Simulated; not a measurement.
**LaOF (P4/nmm): the host for defect calculations**

Aim: the runs on the perfect crystal LaOF (P4/nmm) that a defect calculation needs first.

Calculated with an electronic-structure code; plane-wave PAW DFT, LDA; relaxation of the host's cell and atoms, in the first sound run; inputs show where later runs differ.

**1. Starting point**

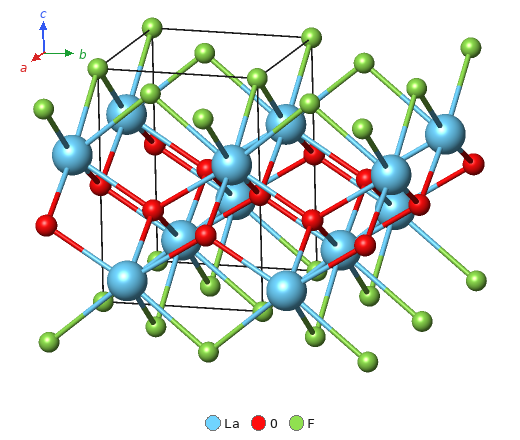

Start, viewed slightly off an axis; lanthanum blue, oxygen red, fluorine green. 2×2×1 cells are drawn. Some periodic images of atoms are drawn too.

**2. Host cell relaxation**

Lattice and positions are set free, within the symmetry that the program keeps.

cell/input.yaml reads:

```yaml
crystal:
  lattice:
    - [4.0692441, 0.0, 0.0]
    - [0.0, 4.0692441, 0.0]
    - [0.0, 0.0, 5.8139215]
  atoms:
    - { symbol: La, position: [0.5, 0.0, 0.71570579] }
    - { symbol: La, position: [0.0, 0.5, 0.28429421] }
    - { symbol: O, position: [0.0, 0.0, 0.5] }
    - { symbol: O, position: [0.5, 0.5, 0.5] }
    - { symbol: F, position: [0.5, 0.5, 0.0] }
    - { symbol: F, position: [0.0, 0.0, 0.0] }
basis:
  ecutwfc: 420
  xc_grid: 2
hamiltonian:
  xc: lda
kpoints:
  mp_grid: { grid: [7, 7, 5] }
scf:
  occupations: { method: fixed }
  max_iter: 100
relax:
  f_tol: 0.005
  max_steps: 60
  cell: {}
output:
  forces: true
  stress: true
checkpoint:
  write: "../cell.run"
  compress: false
  write_wavefunctions: false
  write_every: 100000
```

Launch:

```bash
dft run input.yaml --threads 4 --pin off --max-ram 7536MiB --backend cpu --events-out ev --progress --plain --runs-dir out
```

Numbers of over 12 decimals in the logs are rounded to 6 here.

Log:

```text
[... repeated set-up lines and file paths are left out, and long positions are rounded to six places ...]
Engine: dft, x86_64-unknown-linux-gnu
Pseudopotentials: kind: paw
Pseudopotential: La, paw, valence charge 11, recommended cutoff 420 eV (normal), La.paw
Pseudopotential: O, paw, valence charge 6, recommended cutoff 420 eV (normal), O.paw
Pseudopotential: F, paw, valence charge 7, recommended cutoff 420 eV (normal), F.paw
Functional definition: SPW92
  exchange = slater_x
  correlation = pw_c
Crystal: 6 atoms, lattice volume = 96.271 Å³
Basis set: ecut = 420 eV, 1875 PW (Γ), exchange–correlation on 60×60×80 points (8 copies of the dense FFT grid, shifted against one another)
Bands: 30, of which v1, the nominal top of the filled ones, is band 24 counted from 1 (23 counted from 0)
Symmetry: 16 space group operations
Space group: P4/nmm (ITA 129), of the structure as read, at distance tolerance 4.6e-5 Å
k-points: 30 of 245
Non-local potential: La, projectors of the file, l = 0: 3, l = 1: 2, l = 2: 2, l = 3: 3
Non-local potential: O, projectors of the file, l = 0: 2, l = 1: 2, l = 2: 1
Non-local potential: F, projectors of the file, l = 0: 2, l = 1: 2, l = 2: 1
PAW form: soft (Blöchl's): semilocal exchange-correlation on the pseudo side does not see the compensation charge
PAW frozen core: La, regenerated for the run's functional, and the local potential with it (the file was generated under x = pbe(κ = 0.804, μ = 0.219515), c = pbe(β = 0.066725))
PAW frozen core: O, regenerated for the run's functional, and the local potential with it (the file was generated under x = pbe(κ = 0.804, μ = 0.219515), c = pbe(β = 0.066725))
PAW frozen core: F, regenerated for the run's functional, and the local potential with it (the file was generated under x = pbe(κ = 0.804, μ = 0.219515), c = pbe(β = 0.066725))
PAW one-centre angular grid: La, 590 points (default); XC on 64 Gauss nodes
PAW one-centre angular grid: O, 110 points (default); XC on 64 Gauss nodes
PAW one-centre angular grid: F, 110 points (default); XC on 64 Gauss nodes
Initial density: superposition of atomic densities (neutral atoms: chi_scale 0, normalization atom), corrected by the library's trained network
Initial wavefunctions: pseudopotential atomic-orbital guess
Functional: x = slater, c = lda
SCF iter   1: F=—  HF=-14863.200089 eV  |F-HF|=—  |Δ(HF+E_count)|=         —  Δρ=1.79e-2  dr2=2.64e-1  ethr=1.77e-3  ⟨swp⟩=5.9  Hψ=3566  notcnv=0  defer=81
preconditioner: auto → Resta (q_TF=auto, 2.429 Å⁻¹)  ε∞=4.7  [insulator: Δε(μ)=4.254 eV  Ē_g=13.030 eV  n_scr=20 (ndim 8)  ℏωp=25.1 eV  f_vac=0.076  ε∞_Penn≈4.7]
SCF iter   2: F=—  HF=-14863.143176 eV  |F-HF|=—  |Δ(HF+E_count)|=   5.69e-2  Δρ=6.43e-3  dr2=1.97e-2  ethr=5.49e-4  ⟨swp⟩=4.1  Hψ=2038  notcnv=0  defer=98
SCF iter   3: F=—  HF=-14863.138453 eV  |F-HF|=—  |Δ(HF+E_count)|=   4.72e-3  Δρ=1.98e-3  dr2=2.30e-3  ethr=4.11e-5  ⟨swp⟩=3.6  Hψ=1574  notcnv=0  defer=89
automatic band count: iteration 3 solves 29 bands in place of 30: the levels show a gap, and the empty bands left out lie too high to hold charge; the band table lists the bands solved (type scf.n_extra_bands for more)
SCF iter   4: F=—  HF=-14863.138122 eV  |F-HF|=—  |Δ(HF+E_count)|=   3.30e-4  Δρ=1.01e-3  dr2=7.78e-4  ethr=4.79e-6  ⟨swp⟩=2.2  Hψ=1579  notcnv=0  defer=83
SCF iter   5: F=—  HF=-14863.137953 eV  |F-HF|=—  |Δ(HF+E_count)|=   1.69e-4  Δρ=1.61e-4  dr2=4.31e-5  ethr=1.62e-6  ⟨swp⟩=2.0  Hψ=1540  notcnv=0  defer=54
SCF iter   6: F=—  HF=-14863.137966 eV  |F-HF|=—  |Δ(HF+E_count)|=   1.31e-5  Δρ=5.60e-5  dr2=2.61e-6  ethr=8.98e-8  ⟨swp⟩=2.3  Hψ=1515  notcnv=0  defer=38
SCF iter   7: F=-14863.137967 eV  HF=-14863.137967 eV  |F-HF|=1.06e-7  |Δ(HF+E_count)|=   9.88e-7  Δρ=1.08e-5  dr2=8.31e-8  ethr=2.08e-10  ⟨swp⟩=3.6  Hψ=3813  notcnv=0
SCF 1 converged in 7 iterations: F = -14863.137967 eV  dr2 = 8.31e-8
  greatest PAW one-centre occupation: 0.974 electrons in one spin orbital (limit 2), on the La atom at site 1 (counted from 0), in its partial waves of l = 0
relax step   1: F+E_penalty+E_count = -14863.13796713 eV  Δ(F+E_penalty+E_count) = +0.000e0 eV  max|allowed force component| = 1.053e-1 eV/Å  Δτ_max = 0.0000 Å  P = -5.969 GPa  Ω = 96.271 Å³  (7 SCF iters, dr2 threshold 1.00e-7 eV, accepted)
[... the SCF cycles and remarks between the steps are left out from here to the last step ...]
relax step   2: F+E_penalty+E_count = -14863.08415480 eV  Δ(F+E_penalty+E_count) = +5.381e-2 eV  max|allowed force component| = 2.516e-1 eV/Å  Δτ_max = 0.0425 Å  P = +10.211 GPa  Ω = 85.557 Å³  energy of the carried Pulay correction = +4.813e-2 eV  (8 SCF iters, dr2 threshold 6.00e-7 eV, rejected (line search))
relax step   3: F+E_penalty+E_count = -14863.24262913 eV  Δ(F+E_penalty+E_count) = -1.047e-1 eV  max|allowed force component| = 7.714e-2 eV/Å  Δτ_max = 0.0079 Å  P = -0.582 GPa  Ω = 92.134 Å³  energy of the carried Pulay correction = +1.793e-2 eV  (10 SCF iters, accepted)
relax step   4: F+E_penalty+E_count = -14863.24587162 eV  Δ(F+E_penalty+E_count) = -3.242e-3 eV  max|allowed force component| = 5.979e-2 eV/Å  Δτ_max = 0.0070 Å  P = +0.026 GPa  Ω = 91.607 Å³  energy of the carried Pulay correction = +2.028e-2 eV  (6 SCF iters, dr2 threshold 6.00e-7 eV, accepted)
relax step   5: F+E_penalty+E_count = -14863.24605773 eV  Δ(F+E_penalty+E_count) = -1.861e-4 eV  max|allowed force component| = 8.916e-4 eV/Å  Δτ_max = 0.0022 Å  P = +0.034 GPa  Ω = 91.637 Å³  energy of the carried Pulay correction = +2.014e-2 eV  (4 SCF iters, dr2 threshold 2.23e-7 eV, accepted)
relax step   6: F+E_penalty+E_count = -14863.24593482 eV  Δ(F+E_penalty+E_count) = +1.229e-4 eV  max|allowed force component| = 3.456e-3 eV/Å  Δτ_max = 0.0003 Å  P = -0.003 GPa  Ω = 91.669 Å³  energy of the carried Pulay correction = +2.000e-2 eV  (4 SCF iters, dr2 threshold 2.62e-8 eV, accepted)
relax step   7: F+E_penalty+E_count = -14863.23076968 eV  Δ(F+E_penalty+E_count) = +1.517e-2 eV  max|allowed force component| = 3.711e-3 eV/Å  Δτ_max = 0.0000 Å  P = -0.316 GPa  Ω = 91.669 Å³  stress off target by 3.19e-1 GPa  SCF on the basis re-selected at this cell (its energy is not comparable with the rows above)  (7 SCF iters)
relax step   8: F+E_penalty+E_count = -14863.23195784 eV  Δ(F+E_penalty+E_count) = -1.188e-3 eV  max|allowed force component| = 3.632e-4 eV/Å  Δτ_max = 0.0009 Å  P = -0.005 GPa  Ω = 91.449 Å³  energy of the carried Pulay correction = +9.650e-4 eV  (5 SCF iters, dr2 threshold 2.55e-7 eV, accepted)
iter 1 solved again at ethr=5.59e-9 eV; its pass at ethr=3.10e-3 eV (dr2=2.68e-6 eV) is discarded
SCF iter   1: F=—  HF=-14863.231055 eV  |F-HF|=—  |Δ(HF+E_count)|=         —  Δρ=2.74e-5  dr2=2.10e-7  ethr=5.59e-9  ⟨swp⟩=4.3  Hψ=6685  notcnv=0  defer=120
SCF iter   2: F=—  HF=-14863.231054 eV  |F-HF|=—  |Δ(HF+E_count)|=   2.96e-8  Δρ=1.44e-5  dr2=7.98e-8  ethr=4.38e-10  ⟨swp⟩=1.1  Hψ=859  notcnv=0  defer=120
SCF iter   3: F=—  HF=-14863.231054 eV  |F-HF|=—  |Δ(HF+E_count)|=   1.27e-8  Δρ=2.44e-6  dr2=7.19e-9  ethr=1.66e-10  ⟨swp⟩=3.0  Hψ=1630  notcnv=0  defer=120
SCF iter   4: F=—  HF=-14863.231054 eV  |F-HF|=—  |Δ(HF+E_count)|=   1.59e-9  Δρ=2.43e-6  dr2=3.52e-9  ethr=1.50e-11  ⟨swp⟩=2.0  Hψ=1513  notcnv=0  defer=120
SCF iter   5: F=—  HF=-14863.231054 eV  |F-HF|=—  |Δ(HF+E_count)|=  3.75e-10  Δρ=3.51e-7  dr2=1.15e-10  ethr=7.34e-12  ⟨swp⟩=2.0  Hψ=1513  notcnv=0  defer=120
SCF iter   6: F=—  HF=-14863.231054 eV  |F-HF|=—  |Δ(HF+E_count)|=  1.64e-11  Δρ=3.28e-7  dr2=7.59e-11  ethr=1.00e-12  ⟨swp⟩=4.9  Hψ=3237  notcnv=0
SCF iter   7: F=-14863.231054 eV  HF=-14863.231054 eV  |F-HF|=5.46e-12  |Δ(HF+E_count)|=  1.46e-11  Δρ=2.66e-8  dr2=4.02e-13  ethr=1.00e-12  ⟨swp⟩=4.2  Hψ=2985  notcnv=0
SCF 9 converged in 7 iterations: F = -14863.231054 eV  dr2 = 4.02e-13
relax step   9: F+E_penalty+E_count = -14863.23105449 eV  Δ(F+E_penalty+E_count) = +9.034e-4 eV  max|allowed force component| = 1.615e-4 eV/Å  Δτ_max = 0.0000 Å  P = -0.016 GPa  Ω = 91.449 Å³  stress off target by 1.64e-2 GPa  SCF on the basis re-selected at this cell (its energy is not comparable with the rows above)  (7 SCF iters)
basis re-selected at this cell: Δ(F+E_penalty+E_count) = +9.034e-4 eV, ΔP = -0.011 GPa vs the last step (what re-selecting the basis moved, of the pressure what is left beyond the Pulay correction that the steps carried, after the strain that the cell walked [...]
SCF converged after 7 iterations
Free energy (F): -14863.231054 eV
Harris-Foulkes:  -14863.231054 eV  (|F-HF|=5.46e-12)
Internal energy: -14863.231054 eV  (E = F + TS)
E sigma→0 (E₀):  -14863.231054 eV
Fermi energy:    8.452364 eV
--- Per-component energies (eV) ---
  E_band       = -74.365440
  E_kinetic    = 1149.740676
  E_local      = -2392.628396  (includes V_loc(G=0)·N_el)
  E_nonlocal   = 451.802392
  E_hartree    = 874.535345
  E_xc         = -581.731390
  E_vxc        = -688.447446  (∫ρ·V_xc dr)
  E_paw        = -11158.762600  (= ΣΔE_a)
  E_vpaw       = -343.912292  (= ΣTr[D̂ρ^β])
  E_aug_tail   = 0.008958  (compensation charges beyond the density's cutoff)
  E_ewald      = -3207.261819
  E_core_change = 1.065779  (= ΣΔE_core)
  E_smearing   = -0.000000  (= −TS)
  E_closure    = 0.000000  (closes the sum)
  Σ components = -14863.231054   (vs F -14863.231054, Δ=0.00e0)
--- Forces (eV/Å), atoms counted from 1 ---
  atom   1  La     0.00000000     0.00000000    -0.00016154
  atom   2  La     0.00000000     0.00000000     0.00016154
  atom   3  O      0.00000000     0.00000000     0.00000000
  atom   4  O      0.00000000     0.00000000     0.00000000
  atom   5  F      0.00000000     0.00000000     0.00000000
  atom   6  F      0.00000000     0.00000000     0.00000000
  max |Σ_I F_I| component: 5.55e-17 eV/Å
--- Stress (GPa, compression-positive) ---
       -0.015875       0.000000       0.000000
        0.000000      -0.015875       0.000000
        0.000000       0.000000      -0.016368
  P = ⅓ Tr σ = -0.0160 GPa (-0.160 kbar)
--- Relaxed structure (7 steps of the walk, 6 accepted, 2 SCFs on fresh bases) ---
  F+E_penalty+E_count = -14863.23105449 eV   max|allowed force component| = 1.615e-4 eV/Å   (the final SCF, on the basis selected at the relaxed cell)
  cell:  # Å, volume = 91.4494 Å³
    - [4.001195, 0, 0.0]
    - [0, 4.001195, 0.0]
    - [0.0, 0.0, 5.712177]
  atoms:
    - { symbol: La, position: [0.5, 0, 0.718002] }
    - { symbol: La, position: [0, 0.5, 0.281998] }
    - { symbol: O, position: [0, 0, 0.5] }
    - { symbol: O, position: [0.5, 0.5, 0.5] }
    - { symbol: F, position: [0.5, 0.5, 0.0] }
    - { symbol: F, position: [0, 0, 0.0] }
```

Run time: 7.2 s. Hardware: 4 threads of Intel Xeon 6975P-C (Granite Rapids), shared host; peak memory 0.52 GiB; 26 s of CPU time.

Step by step:

| step | energy less that of the first step (eV) | largest force component (eV/Å) | pressure (GPa) | volume (Å³) |
| --- | --- | --- | --- | --- |
| 1 | 0.0000 | 0.1053 | -5.97 | 96.27 |
| 2 | 0.0538 | 0.2516 | 10.21 | 85.56 |
| 3 | -0.1047 | 0.0771 | -0.58 | 92.13 |
| 4 | -0.1079 | 0.0598 | 0.03 | 91.61 |
| 5 | -0.1081 | 0.0009 | 0.03 | 91.64 |
| 6 | -0.1080 | 0.0035 | 0.00 | 91.67 |
| 7 | -0.0928 | 0.0037 | -0.32 | 91.67 |
| 8 | -0.0940 | 0.0004 | -0.01 | 91.45 |
| 9* | -0.0931 | 0.0002 | -0.02 | 91.45 |

Relaxation steps marked * repeat the geometry before them on a plane-wave basis chosen anew for their cell, so energy and pressure can jump there. The log counts 2 steps on a newly chosen plane-wave basis, not all of them marked here; energy and pressure can jump at such steps. Relaxation step 2 was tried and not accepted.

Forces are held to the 16 operations that the run works with; a distortion that breaks them can't arise in this run.

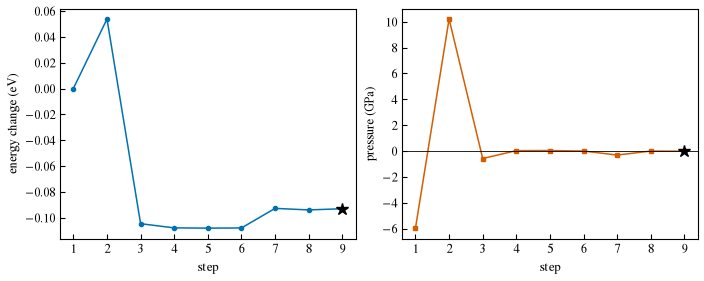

Energy and pressure along the relaxation. Stars mark steps on a basis chosen anew.

| conventional cell, symmetrised | before | after | change |
| --- | --- | --- | --- |
| a (Å) | 4.069 | 4.001 | -1.7 % |
| b (Å) | 4.069 | 4.001 | -1.7 % |
| c (Å) | 5.814 | 5.712 | -1.8 % |
| volume (Å³/atom) | 16.05 | 15.24 | -5.0 % |

The atoms that moved most (Å, as changes of fractional coordinates times the final cell):

| atom | dx | dy | dz | length |
| --- | --- | --- | --- | --- |
| La2 | 0.000 | 0.000 | -0.013 | 0.013 |
| La1 | 0.000 | 0.000 | 0.013 | 0.013 |

Numbers from this step:

| Item | Value |
| --- | --- |
| pressure | -0.01604 GPa |

The relaxation ends with a largest force component of 1.6e-4 eV/Å and a pressure of -0.02 GPa.

**3. Primitive cell on a dense mesh**

A dense mesh gives the host's converged energy, against which the supercell's sampling is tested.

This step: plane-wave PAW DFT, LDA; single point of the host's primitive cell on a dense mesh.

dense/input.yaml reads:

```yaml
crystal:
  lattice:
    - [4.0011947853, 0.0, 0.0]
    - [0.0, 4.0011947853, 0.0]
    - [0.0, 0.0, 5.7121769941]
  atoms:
    - { symbol: La, position: [0.5, 0.0, 0.7180017732] }
    - { symbol: La, position: [0.0, 0.5, 0.2819982268] }
    - { symbol: O, position: [0.0, 0.0, 0.5] }
    - { symbol: O, position: [0.5, 0.5, 0.5] }
    - { symbol: F, position: [0.5, 0.5, 0.0] }
    - { symbol: F, position: [0.0, 0.0, 0.0] }
basis:
  ecutwfc: 420
  xc_grid: 2
hamiltonian:
  xc: lda
kpoints:
  mp_grid: { grid: [7, 7, 5] }
scf:
  occupations: { method: fermi_dirac, width: 0.01 }
  max_iter: 80
```

Log:

```text
[...]
Crystal: 6 atoms, lattice volume = 91.449 Å³
Basis set: ecut = 420 eV, 1803 PW (Γ), exchange–correlation on 54×54×80 points (8 copies of the dense FFT grid, shifted against one another)
Bands: 30, of which v1, the nominal top of the filled ones, is band 24 counted from 1 (23 counted from 0)
Symmetry: 16 space group operations
[...]
k-points: 30 of 245
[...]
SCF iter   1: F=—  HF=-14863.291895 eV  |F-HF|=—  |Δ(HF+E_count)|=         —  Δρ=1.80e-2  dr2=2.53e-1  ethr=1.77e-3  ⟨swp⟩=7.0  Hψ=4099  notcnv=0
[...]
SCF iter   7: F=-14863.231054 eV  HF=-14863.231054 eV  |F-HF|=8.18e-8  |Δ(HF+E_count)|=   8.77e-7  Δρ=9.49e-6  dr2=5.68e-8  ethr=2.08e-10  ⟨swp⟩=2.0  Hψ=2563  notcnv=0
SCF 1 converged in 7 iterations: F = -14863.231054 eV  dr2 = 5.68e-8
[...]
SCF converged after 7 iterations
Free energy (F): -14863.231054 eV
[...]
Internal energy: -14863.231054 eV  (E = F + TS)
E sigma→0 (E₀):  -14863.231054 eV
Fermi energy:    10.740475 eV
[...]
```

It took 0.77 s on 4 threads; peak memory 0.47 GiB.

Reading the cycles: dr2 is the Hartree energy of the density residual (eV), the measure of convergence; HF is the Harris–Foulkes estimate of the energy, which meets the free energy F at convergence.

**4. Self-consistent run**

This step: plane-wave PAW DFT, LDA; single point of the defect-free supercell, a test of its k-points.

System of this step: LaOF (P4/nmm). Symmetry: P4/nmm, No. 129, tetragonal system. The conventional cell has a = 4.001 Å, b = 4.001 Å, c = 5.712 Å, α = 90.00°, β = 90.00°, γ = 90.00°. La has 4 O at 2.36 Å and 4 F at 2.57 Å nearest. Nearest to O lie 4 La at 2.36 Å. Nearest to F lie 4 La at 2.57 Å. Farther neighbours and most contacts between anions are not listed.

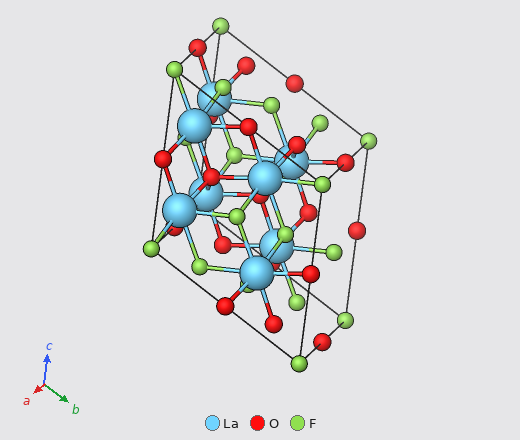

The cell of this step (lanthanum blue, oxygen red, fluorine green). Bonds to atoms that aren't drawn are left out. Some periodic images of atoms are drawn too.

pristine.sampling/input.yaml reads:

```yaml
crystal:
  lattice:
    - [-4.0011947853, 4.0011947853, 5.7121769941]
    - [4.0011947853, -4.0011947853, 5.7121769941]
    - [4.0011947853, 4.0011947853, -5.7121769941]
  atoms:
    - { symbol: La, position: [0.3590008866, 0.1090008866, 0.75] }
    - { symbol: La, position: [0.3590008866, 0.6090008866, 0.25] }
    - { symbol: La, position: [0.8590008866, 0.1090008866, 0.25] }
    - { symbol: La, position: [0.8590008866, 0.6090008866, 0.75] }
    - { symbol: La, position: [0.3909991134, 0.1409991134, 0.25] }
    - { symbol: La, position: [0.3909991134, 0.6409991134, 0.75] }
    - { symbol: La, position: [0.8909991134, 0.1409991134, 0.75] }
    - { symbol: La, position: [0.8909991134, 0.6409991134, 0.25] }
    - { symbol: O, position: [0.25, 0.25, 0.0] }
    - { symbol: O, position: [0.25, 0.75, 0.5] }
    - { symbol: O, position: [0.75, 0.25, 0.5] }
    - { symbol: O, position: [0.75, 0.75, 0.0] }
    - { symbol: O, position: [0.0, 0.0, 0.5] }
    - { symbol: O, position: [0.0, 0.5, 0.0] }
    - { symbol: O, position: [0.5, 0.0, 0.0] }
    - { symbol: O, position: [0.5, 0.5, 0.5] }
    - { symbol: F, position: [0.25, 0.25, 0.5] }
    - { symbol: F, position: [0.25, 0.75, 0.0] }
    - { symbol: F, position: [0.75, 0.25, 0.0] }
    - { symbol: F, position: [0.75, 0.75, 0.5] }
    - { symbol: F, position: [0.0, 0.0, 0.0] }
    - { symbol: F, position: [0.0, 0.5, 0.5] }
    - { symbol: F, position: [0.5, 0.0, 0.5] }
    - { symbol: F, position: [0.5, 0.5, 0.0] }
basis:
  ecutwfc: 420
  xc_grid: 2
hamiltonian:
  xc: lda
kpoints:
  mp_grid: { grid: [1, 1, 1] }
scf:
  occupations: { method: fermi_dirac, width: 0.01 }
  max_iter: 80
```

Log:

```text
[...]
Crystal: 24 atoms, lattice volume = 365.798 Å³
Basis set: ecut = 420 eV, 7183 PW (Γ), exchange–correlation on 108×108×108 points (8 copies of the dense FFT grid, shifted against one another)
Bands: 120, of which v1, the nominal top of the filled ones, is band 96 counted from 1 (95 counted from 0)
Symmetry: 64 space group operations
[...]
k-points: 1
[...]
SCF iter   1: F=—  HF=-59451.470869 eV  |F-HF|=—  |Δ(HF+E_count)|=         —  Δρ=1.41e-2  dr2=5.81e-1  ethr=1.77e-3  ⟨swp⟩=10.0  Hψ=492  notcnv=0
[...]
SCF iter   7: F=-59451.328144 eV  HF=-59451.328144 eV  |F-HF|=1.79e-7  |Δ(HF+E_count)|=   3.82e-6  Δρ=7.36e-6  dr2=2.53e-7  ethr=1.91e-10  ⟨swp⟩=2.0  Hψ=367  notcnv=0
SCF 1 converged in 7 iterations: F = -59451.328144 eV  dr2 = 2.53e-7
[...]
SCF converged after 7 iterations
Free energy (F): -59451.328144 eV
[...]
Internal energy: -59451.328144 eV  (E = F + TS)
E sigma→0 (E₀):  -59451.328144 eV
Fermi energy:    10.711002 eV
[...]
```

The job ended after 0.59 s (4 threads; peak memory 0.49 GiB; 1.7 s of CPU time).

This step gave:

```yaml
energy_over_dense_mesh: 0.06650 eV/atom
```

[end of part 1 of 2]

[Logs are printed without paths, hosts, clocks, repeated set-up lines and the standing remarks that a program may print on its own settings, such as how far it seeks lower states.]

[Hosts, paths, dates, database ids (printed as entryN), source tags and the programs' standing remarks are cut or masked in the printed files.]

[Runs of the host that timed out are not shown.]

[For some hosts the program warned that the k-mesh of the response run may be too coarse for force constants and the static dielectric constant; such warnings are not always shown.]
